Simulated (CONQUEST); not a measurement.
System: SrCl₂, space group Fm-3m (No. 225).

Structure:
```xyz
6
Lattice="4.9333 0.0000 0.0000 0.0000 4.9333 0.0000 0.0000 0.0000 6.9767" Properties=species:S:1:pos:R:3 pbc="T T T"
Sr    0.0000    0.0000    0.0000
Sr    2.4666    2.4666    3.4884
Cl    0.0000    2.4666    1.7442
Cl    2.4666    0.0000    5.2325
Cl    0.0000    2.4666    5.2325
Cl    2.4666    0.0000    1.7442
```

Computed with CONQUEST 1.3: DFT in numerical atomic orbitals with pseudopotentials, no spin polarisation; energies at scaled volumes of the given cell, shape and fractions fixed, counted from the fit's minimum, third-order Birch-Murnaghan fit. Level: PBEsol.

- k mesh: 6×6×4
- occupations: Fermi–Dirac
- smearing width: 0.05 eV
- potentials: PseudoDojo NC PBEsol
- program settings: basis DZP, grid points 48,48,72

Describe the result: the energy and pressure against volume. The volume takes the values 26.60, 27.17, 27.73, 28.30, 28.86, 29.43, 30.00 Å³/atom.

A third-order Birch–Murnaghan fit gives V0 = 27.78 Å³/atom, B0 = 38.6 GPa and B′ = 4.8. The energy is 6.59 meV/atom at volume 26.60 Å³/atom and 18.51 meV/atom at 30.00 Å³/atom; the lowest computed point is at volume 27.73 Å³/atom (0.01 meV/atom), and no other minimum shows. The pressure falls from 1.91 GPa at volume 26.60 Å³/atom to −2.63 GPa at 30.00 Å³/atom, and changes sign near 27.71 Å³/atom.

| volume (Å³/atom) | energy (meV/atom) | pressure (GPa) |
| --- | --- | --- |
| 26.60 | 6.59 | 1.91 |
| 27.17 | 1.57 | 0.84 |
| 27.73 | 0.01 | −0.04 |
| 28.30 | 1.24 | −0.72 |
| 28.86 | 4.85 | −1.30 |
| 29.43 | 10.38 | −1.95 |
| 30.00 | 18.51 | −2.63 |

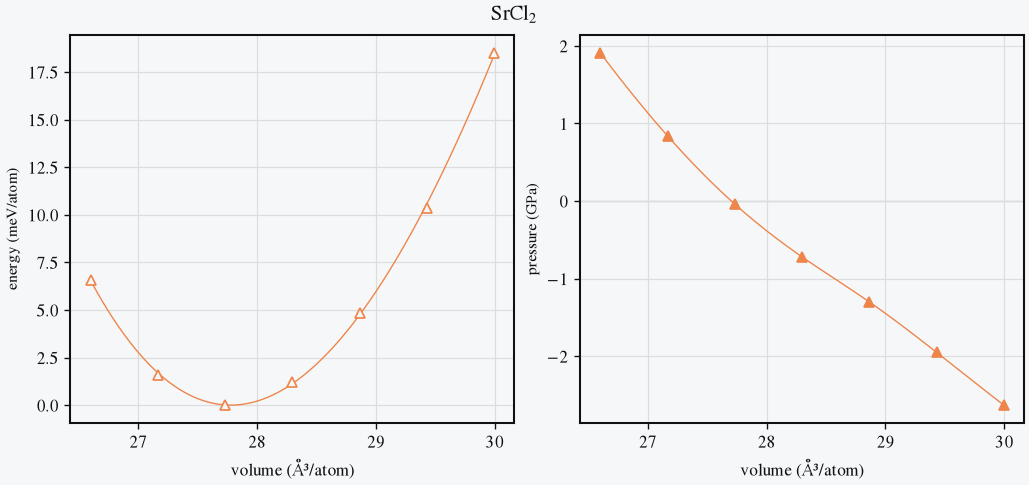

A run of the PBEsol equation of state behind this took 16 min of wall time on one thread of AMD EPYC 7R43 (Zen 3). The host was shared with other jobs.
